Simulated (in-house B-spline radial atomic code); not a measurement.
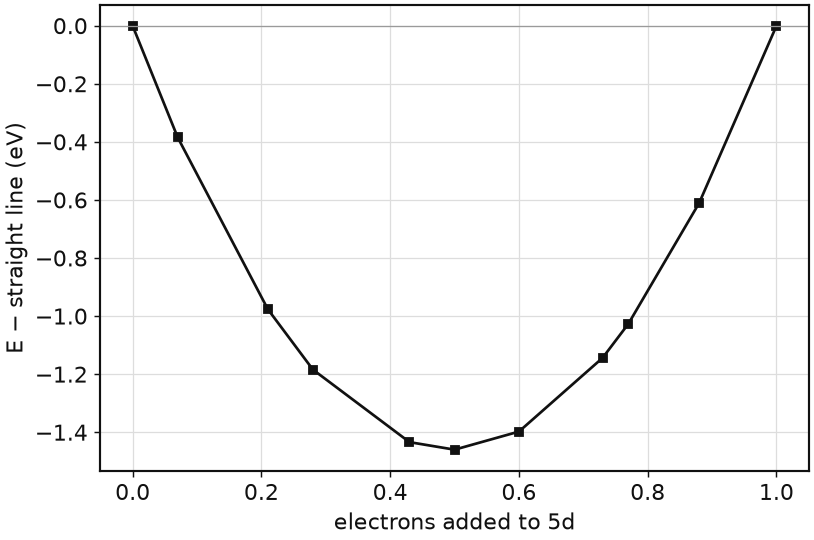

Method: scalar-relativistic (spin-free one-electron X2C) SCAN, spin-polarised, spherical fractional occupations, Fermi nucleus, basis-set limit; computed with an in-house B-spline radial code. The occupation of the 5d shell is varied from Ir³⁺ ([Xe] 4f14 5d6 (high spin)) to Ir²⁺ ([Xe] 4f14 5d7 (high spin)), with spherical fractional occupations. The plot shows the total energy less the straight line between the end points.

**Is the energy convex or concave in the occupation, and by how much?**

The curve is convex (below the straight line), with the largest deviation among the points computed, −1.46 eV, at 0.5. The end points differ by 28.8 eV, the energy to take the electron out. Convexity is the mark of the delocalisation error, which puts fractional charges too low; for p, d and f shells the spherical spreading of the fraction adds to it.

Timing: 11 timed runs behind this needed 0.55 to 0.81 s of wall time each (median 0.58 s), on one thread (processor not recorded).
